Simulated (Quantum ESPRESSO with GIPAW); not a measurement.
# Chemical-shift anisotropy of ¹⁹F in Li₃GaF₆

Li₃GaF₆ (space group Fm3̄m, No. 225). The magnetic shielding tensors come from a GIPAW calculation (PBEsol, Quantum ESPRESSO), after the atoms had been relaxed in the given cell. Shifts (zero: CFCl₃) follow from the shieldings by a line fitted to 14 measured values of other solids, which scatter about it by 7.1 ppm. The plot shows what the F site would give in a powder that doesn't spin, from the shielding tensor alone; couplings to other nuclei are left out, and 0.99 ppm of broadening is added. The tensor is scaled by the slope of the line, as the shift is.

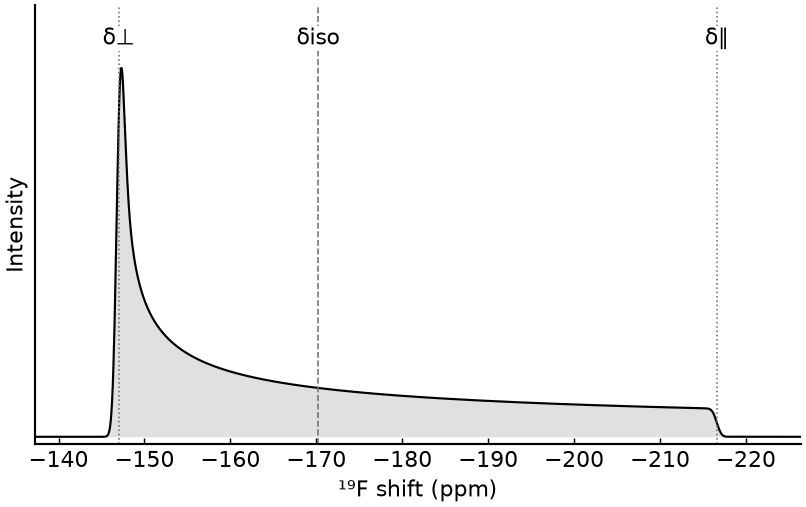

Each F atom has one Ga and five Li at 1.89 to 2.72 Å. Two of the three principal shifts coincide, so the pattern has one high edge at δ⊥ = −147.0 ppm, where the field lies across the unique axis, and runs out at δ∥ = −216.6 ppm, where it lies along it. Far more crystallites have the axis across the field than along it, which is why the edge at δ⊥ is the high one. The span is 69.6 ppm. Fast spinning at the magic angle would gather all this into one line at the mean, −170.2 ppm. The run says nothing on whether this crystal structure is the stable one.

Measured cost of this study's runs, whether or not they are used above (PBEsol, Li3GaF6, 10 atoms, k-mesh 3×3×3, cutoff 70 Ry), all on 4 MPI ranks of Arm Neoverse V1, shared host:

| program | run | wall time |
| --- | --- | --- |
| Quantum ESPRESSO's pw.x | SCF | 20 s |
| Quantum ESPRESSO's gipaw.x | NMR shieldings | 4.5 min |

Each time is that of one step. Some steps read the files of earlier runs, which need not all be listed here.

[This study's Quantum ESPRESSO runs used a patched development version (8.0dev).]
